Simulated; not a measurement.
# B2O3 (Cmc2_1):P_O, thermodynamic levels from a 40-atom cell

Aim: at which Fermi levels does P_O in B2O3 (Cmc2_1) change its charge? The model is a cell of 40 host atoms with 1 O taken out and 1 P put in.

Calculated with an electronic-structure code; place-levels on PBE0 form with 0.329 exact exchange runs: charge-transition levels and formation energies with image-charge correction and potential alignment at the atomic sites.

## (1) The structure

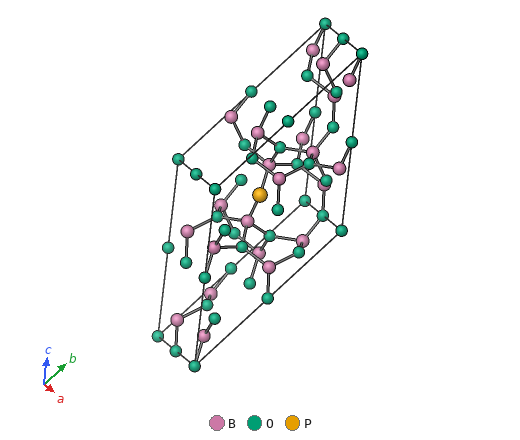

The starting structure, seen slightly off an axis (boron pink, oxygen teal, phosphorus orange). Bonds to atoms that aren't drawn are left out. Some periodic images of atoms are drawn too.

The cell holds 40 atoms: 16 B, 23 O and 1 P. Cell: a = 6.203 Å, b = 8.851 Å, c = 9.090 Å, α = 40.4°, β = 67.7°, γ = 71.9°. It derives from B2O3 (space group Cmc2_1). Nearest the centre at fractional (0.622, 0.378, 0.622): P24 at 0.00 Å, B8 at 1.38 Å, B10 at 1.38 Å, O31 at 2.37 Å, O36 at 2.37 Å, O35 at 2.41 Å, O29 at 2.41 Å, O26 at 2.44 Å.

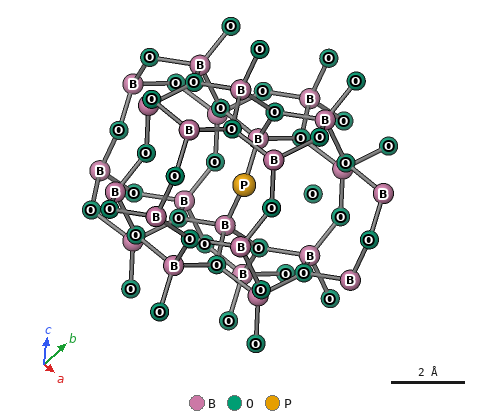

The atoms within 5 Å of the centre. Bonds to atoms that aren't drawn are left out.

Screening for the image-charge correction: ε∞ = (3.12, 2.97, 3.02), ε0 = (6.32, 6.24, 6.26), from a response run on this crystal (DFPT, PBEsol) at that run's own cell.

The cell's shortest repeat is 6.2 Å.

## (2) Charge states

Levels follow from differences of total energies between charge states.

The cell holds 1 electron more than the neutral one, with a uniform background that keeps it neutral on the whole.

One state's input; the others differ in charge, spin, start and seed, and in occupations where the table says so.

File qm1.ideal/input.yaml:

```yaml
crystal:
  lattice:
    - [0.0, -4.62425029, -4.13440522]
    - [7.82613652, 0.0, -4.13440522]
    - [7.82613652, -4.62425029, 0.0]
  atoms:
    - { symbol: B, position: [0.05418, 0.378129, 0.287008] }
    - { symbol: B, position: [0.05418, 0.378129, 0.787008] }
    - { symbol: B, position: [0.55418, 0.878129, 0.287008] }
    - { symbol: B, position: [0.55418, 0.878129, 0.787008] }
    - { symbol: B, position: [0.128129, 0.80418, 0.030683] }
    - { symbol: B, position: [0.128129, 0.80418, 0.530683] }
    - { symbol: B, position: [0.628129, 0.30418, 0.030683] }
    - { symbol: B, position: [0.628129, 0.30418, 0.530683] }
    - { symbol: B, position: [0.462992, 0.469317, 0.19582] }
    - { symbol: B, position: [0.462992, 0.469317, 0.69582] }
    - { symbol: B, position: [0.962992, 0.969317, 0.19582] }
    - { symbol: B, position: [0.962992, 0.969317, 0.69582] }
    - { symbol: B, position: [0.219317, 0.212992, 0.121871] }
    - { symbol: B, position: [0.219317, 0.212992, 0.621871] }
    - { symbol: B, position: [0.719317, 0.712992, 0.121871] }
    - { symbol: B, position: [0.719317, 0.712992, 0.621871] }
    - { symbol: O, position: [0.127588, 0.372402, 0.127598] }
    - { symbol: O, position: [0.127588, 0.372402, 0.627598] }
    - { symbol: O, position: [0.627588, 0.872402, 0.127598] }
    - { symbol: O, position: [0.627588, 0.872402, 0.627598] }
    - { symbol: O, position: [0.122402, 0.877588, 0.122412] }
    - { symbol: O, position: [0.122402, 0.877588, 0.622412] }
    - { symbol: O, position: [0.622402, 0.377588, 0.122412] }
    - { symbol: O, position: [0.622402, 0.377588, 0.622412] }
    - { symbol: O, position: [0.460547, 0.120849, 0.169746] }
    - { symbol: O, position: [0.460547, 0.120849, 0.669746] }
    - { symbol: O, position: [0.960547, 0.620849, 0.169746] }
    - { symbol: O, position: [0.960547, 0.620849, 0.669746] }
    - { symbol: O, position: [0.370849, 0.710547, 0.498859] }
    - { symbol: O, position: [0.370849, 0.710547, 0.998859] }
    - { symbol: O, position: [0.870849, 0.210547, 0.498859] }
    - { symbol: O, position: [0.870849, 0.210547, 0.998859] }
    - { symbol: O, position: [0.080254, 0.001141, 0.289453] }
    - { symbol: O, position: [0.080254, 0.001141, 0.789453] }
    - { symbol: O, position: [0.580254, 0.501141, 0.289453] }
    - { symbol: O, position: [0.580254, 0.501141, 0.789453] }
    - { symbol: O, position: [0.251141, 0.330254, 0.379151] }
    - { symbol: O, position: [0.251141, 0.330254, 0.879151] }
    - { symbol: O, position: [0.751141, 0.830254, 0.379151] }
    - { symbol: O, position: [0.751141, 0.830254, 0.879151] }
  supercell: [1, 1, 1]
  defects: [{ substitution: { at: 23, symbol: P } }]
total_charge: -1
basis:
  ecutwfc: 420
  xc_grid: 2
hamiltonian:
  xc: pbesol
kpoints:
  mp_grid: { grid: [1, 1, 1] }
scf:
  occupations: { method: fermi_dirac, width: 0.01 }
  max_iter: 100
output:
  forces: true
  charged_corrections:
    epsilon: [3.12, 2.97, 3.02]
    static_epsilon: [6.32, 6.24, 6.26]
    defect_position: [0.622402, 0.377588, 0.622412]
  eigenvalues: true
checkpoint:
  write: "../qm1.ideal.run"
  compress: false
  write_wavefunctions: false
  write_every: 100000
```

The run is started by

```
dft run input.yaml --threads 4 --pin off --max-ram 9420MiB --backend cpu --events-out ev --progress --plain --runs-dir out
```

Exact exchange opens the gap and lessens the self-interaction that spreads bound carriers; this run is a single point, since a relaxation would cost many times more.

The run of this state that the levels use, under PBE0 form with 0.329 exact exchange:

File qm1.hyb/input.yaml:

```yaml
crystal:
  checkpoint: "../qm1.relax.run"
  host: checkpoint
total_charge: -1
basis:
  ecutwfc: 420
  xc_grid: 2
hamiltonian:
  xc: { preset: pbe0, exx: 0.329 }
kpoints:
  mp_grid: { grid: [1, 1, 1] }
scf:
  occupations: { method: fixed }
  max_iter: 100
output:
  forces: true
  charged_corrections:
    epsilon: [3.12, 2.97, 3.02]
    static_epsilon: [6.32, 6.24, 6.26]
    defect_position: [0.622402, 0.377588, 0.622412]
  eigenvalues: true
  eigenstates: { localisation: true }
  populations: true
checkpoint:
  read: "../qm1.relax.run"
  write: "../qm1.hyb.run"
  compress: false
  write_wavefunctions: false
  write_every: 100000
```

First single points under PBEsol at the zone centre alone; times on 4 threads of Arm Neoverse V1, shared host:

```tsv
charge	moment (μB)	occupations	outcome	time
−1	0	fermi-dirac	converged	1.7 s
0	1	fermi-dirac	converged	6.8 s
```

Relaxations under PBEsol at the zone centre alone; times on 4 threads of Arm Neoverse V1, shared host:

```tsv
charge	moment (μB)	occupations	outcome	steps	largest displacement against the far atoms (Å)	time
−1	0	fixed	converged	8	0.63	8.7 s
0	1	fixed	converged	8	0.62	17 s
```

Single points under PBE0 form with 0.329 exact exchange at the zone centre alone; times on 4 threads of Arm Neoverse V1, shared host:

```tsv
charge	moment (μB)	occupations	outcome	time
−1	0	fixed	converged	19 s
0	1	fixed	converged	45 s
```

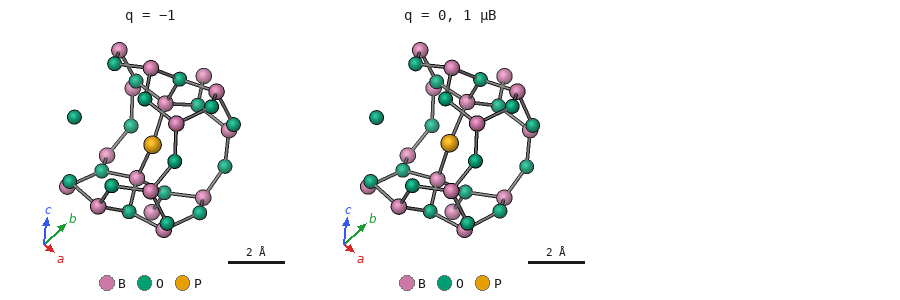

The structures near the centre after relaxation with PBEsol, by charge. Bonds to atoms that aren't drawn are left out.

Distances (Å) from P24 to the nearest atoms after relaxation with PBEsol:

```tsv
charge	moment (μB)	1.	2.	3.	4.	5.	6.
−1	0	B 1.79	B 1.79	O 2.55	O 2.55	O 2.76	O 2.84
0	1	B 1.85	B 1.85	O 2.55	O 2.55	O 2.76	O 2.77
```

## (3) Levels against the band edges, PBEsol, the zone centre alone

File levels.ideal.yaml:

```yaml
host:
  run: host.ideal.run
states: [qm1.ideal.run, q0_M1.ideal.run]
chemical_potentials:
  O:
    energy: -558.282649
    dataset: "<sha256 of the dataset>"
  P:
    energy: -740.035931
    dataset: <sha256 of the dataset>
```

The run is started by

```
dft place-levels levels.ideal.yaml -- --threads 4 --pin off --max-ram 9420MiB
```

Output:

```text
(0/-1) 4.133 eV above the valence edge, 4.267 eV under the conduction edge; its two readings part by 0.045 eV
formation energy of charge 0: +19.259 eV with the Fermi level at the valence edge
formation energy of charge -1: +23.392 eV with the Fermi level at the valence edge
  edges by pbesol, gap 8.400 eV; the host is sampled to repeats of 6.20 Å
[... the lines on each state left out ...]
```

Elapsed: 0.08 s, on 4 threads of Arm Neoverse V1, shared host.

Under PBEsol the gap is 8.40 eV, (0/−1) 4.13 eV.

## (4) Another choice

The levels are placed again with one choice changed, to see how much they rest on it.

levels.ideal.try.yaml is levels.ideal.yaml with these lines changed:

```diff
+epsilon: 1.0001
+static_epsilon: 1.0001
```

The run is started by

```
dft place-levels levels.ideal.try.yaml -- --threads 4 --pin off --max-ram 9420MiB
```

Output:

```text
(0/-1) 5.467 eV above the valence edge, 2.933 eV under the conduction edge
formation energy of charge 0: +19.259 eV with the Fermi level at the valence edge
formation energy of charge -1: +24.725 eV with the Fermi level at the valence edge
  edges by pbesol, gap 8.400 eV; the host is sampled to repeats of 6.20 Å
[... the lines on each state left out ...]
```

Wall time 0.08 s (4 threads of Arm Neoverse V1, shared host).

The change: no screening of the image charge.

Levels in eV above the valence top; the changed ones are not the defect's:

```tsv
	gap (eV)	(0/−1)
changed	8.40	5.47
as set up	8.40	4.13
```

The largest shift is 1.33 eV.

## (5) Placing the levels, PBEsol, the zone centre alone

levels.relax.yaml is levels.ideal.try.yaml with these lines changed:

```diff
-  run: host.ideal.run
-states: [qm1.ideal.run, q0_M1.ideal.run]
+  run: host.relax.run
+states: [qm1.relax.run, q0_M1.relax.run]
-epsilon: 1.0001
-static_epsilon: 1.0001
```

The run is started by

```
dft place-levels levels.relax.yaml -- --threads 4 --pin off --max-ram 9420MiB
```

Output:

```text
(0/-1) 4.565 eV above the valence edge, 3.840 eV under the conduction edge
formation energy of charge 0: +8.574 eV with the Fermi level at the valence edge
formation energy of charge -1: +13.139 eV with the Fermi level at the valence edge
  edges by pbesol, gap 8.405 eV; the host is sampled to repeats of 6.20 Å
[... the lines on each state left out ...]
```

Run time: 0.09 s. Hardware: 4 threads of Arm Neoverse V1, shared host.

Under PBEsol the gap is 8.41 eV, (0/−1) 4.57 eV.

## (6) Placing the levels, PBEsol, one point at (¼, ¼, ¼)

The energy is taken again at one point at (¼, ¼, ¼), on the same structure.

qm1.quarter/input.yaml, as its differences from qm1.hyb/input.yaml of step 2:

```diff
@@ -8,5 +8,5 @@
 hamiltonian:
-  xc: { preset: pbe0, exx: 0.329 }
+  xc: pbesol
 kpoints:
-  mp_grid: { grid: [1, 1, 1] }
+  mp_grid: { grid: [1, 1, 1], shift: [0.25, 0.25, 0.25] }
 scf:
@@ -25,3 +25,3 @@
   read: "../qm1.relax.run"
-  write: "../qm1.hyb.run"
+  write: "../qm1.quarter.run"
   compress: false
```

It took 3.2 s on 4 threads; peak memory 0.56 GiB; 11 s of CPU time.

levels.quarter.yaml is levels.relax.yaml with these lines changed:

```diff
-  run: host.relax.run
-states: [qm1.relax.run, q0_M1.relax.run]
+  run: host.quarter.run
+states: [qm1.quarter.run, q0_M1.quarter.run]
+geometry_from:
+  qm1.quarter.run: qm1.relax.run
+  q0_M1.quarter.run: q0_M1.relax.run
+  host.quarter.run: host.relax.run
```

The run is started by

```
dft place-levels levels.quarter.yaml -- --threads 4 --pin off --max-ram 9420MiB
```

Output:

```text
(0/-1) 4.529 eV above the valence edge, 3.884 eV under the conduction edge
formation energy of charge 0: +8.466 eV with the Fermi level at the valence edge
formation energy of charge -1: +12.994 eV with the Fermi level at the valence edge
  edges by pbesol, gap 8.413 eV; the host is sampled to repeats of 6.20 Å
[... the lines on each state left out ...]
```

Wall time 0.14 s (4 threads of Arm Neoverse V1, shared host).

Under PBEsol the gap is 8.41 eV, (0/−1) 4.53 eV; the stage before (PBEsol, at other k-points) gave a gap of 8.41 eV and levels within 0.04 eV of these.

## (7) Another choice

The levels are placed again with one choice changed, to see how much they rest on it.

levels.quarter.try.yaml is levels.quarter.yaml with these lines changed:

```diff
+epsilon: [3.12, 2.97, 3.02]
+static_epsilon: [3.12, 2.97, 3.02]
```

The run is started by

```
dft place-levels levels.quarter.try.yaml -- --threads 4 --pin off --max-ram 9420MiB
```

Output:

```text
(0/-1) 4.871 eV above the valence edge, 3.541 eV under the conduction edge
formation energy of charge 0: +8.466 eV with the Fermi level at the valence edge
formation energy of charge -1: +13.337 eV with the Fermi level at the valence edge
  edges by pbesol, gap 8.413 eV; the host is sampled to repeats of 6.20 Å
[... the lines on each state left out ...]
```

Elapsed: 0.14 s, on 4 threads of Arm Neoverse V1, shared host.

The change: the electronic dielectric constant for relaxed ions.

Levels in eV above the valence top; the changed ones are not the defect's:

```tsv
	gap (eV)	(0/−1)
changed	8.41	4.87
as set up	8.41	4.53
```

The largest shift is 0.34 eV.

## (8) Placing the levels, PBEsol, a 2×2×2 shifted mesh

The energy is taken again at a 2×2×2 shifted mesh, on the same structure.

File qm1.mesh/input.yaml:

```yaml
crystal:
  checkpoint: "../qm1.relax.run"
  host: checkpoint
total_charge: -1
basis:
  ecutwfc: 420
  xc_grid: 2
hamiltonian:
  xc: pbesol
kpoints:
  mp_grid: { grid: [2, 2, 2], shift: [0.5, 0.5, 0.5] }
scf:
  occupations: { method: fixed }
  max_iter: 100
output:
  forces: true
  charged_corrections:
    epsilon: [3.12, 2.97, 3.02]
    static_epsilon: [6.32, 6.24, 6.26]
    defect_position: [0.622402, 0.377588, 0.622412]
  eigenvalues: true
checkpoint:
  read: "../qm1.relax.run"
  write: "../qm1.mesh.run"
  compress: false
  write_wavefunctions: false
  write_every: 100000
```

It took 8.4 s on 4 threads; peak memory 1 GiB.

File levels.mesh.yaml:

```yaml
host:
  run: host.mesh.run
states: [qm1.mesh.run, q0_M1.mesh.run]
geometry_from:
  qm1.mesh.run: qm1.relax.run
  q0_M1.mesh.run: q0_M1.relax.run
  host.mesh.run: host.relax.run
chemical_potentials:
  O:
    energy: -558.282649
    dataset: "<sha256 of the dataset>"
  P:
    energy: -740.035931
    dataset: <sha256 of the dataset>
```

The run is started by

```
dft place-levels levels.mesh.yaml -- --threads 4 --pin off --max-ram 9420MiB
```

Output:

```text
(0/-1) 4.407 eV above the valence edge, 4.012 eV under the conduction edge
formation energy of charge 0: +8.471 eV with the Fermi level at the valence edge
formation energy of charge -1: +12.877 eV with the Fermi level at the valence edge
  edges by pbesol, gap 8.419 eV; the host is sampled to repeats of 12.41 Å
[... the lines on each state left out ...]
```

Elapsed: 0.13 s, on 4 threads.

Under PBEsol the gap is 8.42 eV, (0/−1) 4.41 eV.

## (9) Placing the levels, PBEsol, a 2×2×2 Γ-centred mesh

The energy is taken again at a 2×2×2 Γ-centred mesh, on the same structure.

qm1.mesh0/input.yaml, as its differences from qm1.mesh/input.yaml of step 8:

```diff
@@ -10,3 +10,3 @@
 kpoints:
-  mp_grid: { grid: [2, 2, 2], shift: [0.5, 0.5, 0.5] }
+  mp_grid: { grid: [2, 2, 2] }
 scf:
@@ -23,3 +23,3 @@
   read: "../qm1.relax.run"
-  write: "../qm1.mesh.run"
+  write: "../qm1.mesh0.run"
   compress: false
```

The job ended after 7.3 s (4 threads; peak memory 1.2 GiB; 28 s of CPU time).

File levels.mesh0.yaml:

```yaml
host:
  run: host.mesh0.run
states: [qm1.mesh0.run, q0_M1.mesh0.run]
geometry_from:
  qm1.mesh0.run: qm1.relax.run
  q0_M1.mesh0.run: q0_M1.relax.run
  host.mesh0.run: host.relax.run
chemical_potentials:
  O:
    energy: -558.282649
    dataset: "<sha256 of the dataset>"
  P:
    energy: -740.035931
    dataset: <sha256 of the dataset>
```

The run is started by

```
dft place-levels levels.mesh0.yaml -- --threads 4 --pin off --max-ram 9420MiB
```

Output:

```text
(0/-1) 4.415 eV above the valence edge, 4.003 eV under the conduction edge
formation energy of charge 0: +8.472 eV with the Fermi level at the valence edge
formation energy of charge -1: +12.887 eV with the Fermi level at the valence edge
  edges by pbesol, gap 8.419 eV; the host is sampled to repeats of 12.41 Å
[... the lines on each state left out ...]
```

Elapsed: 0.15 s, on 4 threads.

Under PBEsol the gap is 8.42 eV, (0/−1) 4.42 eV; the stage before (PBEsol, at other k-points) gave a gap of 8.42 eV and levels within 0.01 eV of these.

## (10) place-levels, PBEsol, a 3×3×3 Γ-centred mesh

The energy is taken again at a 3×3×3 Γ-centred mesh, on the same structure.

qm1.mesh3/input.yaml, as its differences from qm1.mesh0/input.yaml of step 9:

```diff
@@ -10,3 +10,3 @@
 kpoints:
-  mp_grid: { grid: [2, 2, 2] }
+  mp_grid: { grid: [3, 3, 3] }
 scf:
@@ -23,3 +23,3 @@
   read: "../qm1.relax.run"
-  write: "../qm1.mesh0.run"
+  write: "../qm1.mesh3.run"
   compress: false
```

It took 27 s on 4 threads; peak memory 1.3 GiB.

File levels.mesh3.yaml:

```yaml
host:
  run: host.mesh3.run
states: [qm1.mesh3.run, q0_M1.mesh3.run]
geometry_from:
  qm1.mesh3.run: qm1.relax.run
  q0_M1.mesh3.run: q0_M1.relax.run
  host.mesh3.run: host.relax.run
chemical_potentials:
  O:
    energy: -558.282649
    dataset: "<sha256 of the dataset>"
  P:
    energy: -740.035931
    dataset: <sha256 of the dataset>
```

The run is started by

```
dft place-levels levels.mesh3.yaml -- --threads 4 --pin off --max-ram 9420MiB
```

Output:

```text
(0/-1) 4.406 eV above the valence edge, 4.013 eV under the conduction edge
formation energy of charge 0: +8.471 eV with the Fermi level at the valence edge
formation energy of charge -1: +12.877 eV with the Fermi level at the valence edge
  edges by pbesol, gap 8.419 eV; the host is sampled to repeats of 18.61 Å
[... the lines on each state left out ...]
```

The job ended after 0.16 s (4 threads).

Under PBEsol the gap is 8.42 eV, (0/−1) 4.41 eV; the stage before (PBEsol, at other k-points) gave a gap of 8.42 eV and levels within 0.01 eV of these.

## (11) A changed set-up

In this try the input is made faulty on purpose, to show what that does.

Another version of the file is tried.

levels.mesh3.try.yaml is levels.mesh3.yaml with these lines changed:

```diff
-  run: host.mesh3.run
+  run: qm1.mesh3.run
-  host.mesh3.run: host.relax.run
```

The run is started by

```
dft place-levels levels.mesh3.try.yaml -- --threads 4 --pin off --max-ram 9420MiB
```

Output:

```text
Error: host (qm1.mesh3.run): the run's cell bears a charge of -1 e: a host is neutral
```

Run time: 0.06 s. Hardware: 4 threads of Arm Neoverse V1, shared host.

The change: a defect cell named as host.

No levels were formed: the file was rejected.

[end of part 1 of 2]

[Logs are printed without paths, hosts, clocks, repeated set-up lines and the standing remarks that a program may print on its own settings, such as how far it seeks lower states.]

[Hosts, paths, dates, database ids (printed as entryN), source tags and the programs' standing remarks are cut or masked in the printed files.]

[Where a table of states has a column of steps, it counts the stored structures, which are thinned; the runs took as many ionic steps or more.]

[A defect's name tells the site on which it was built; relaxed atoms can leave that site.]

[For some hosts the program warned that the k-mesh of the response run may be too coarse for force constants and the static dielectric constant; such warnings are not shown here.]
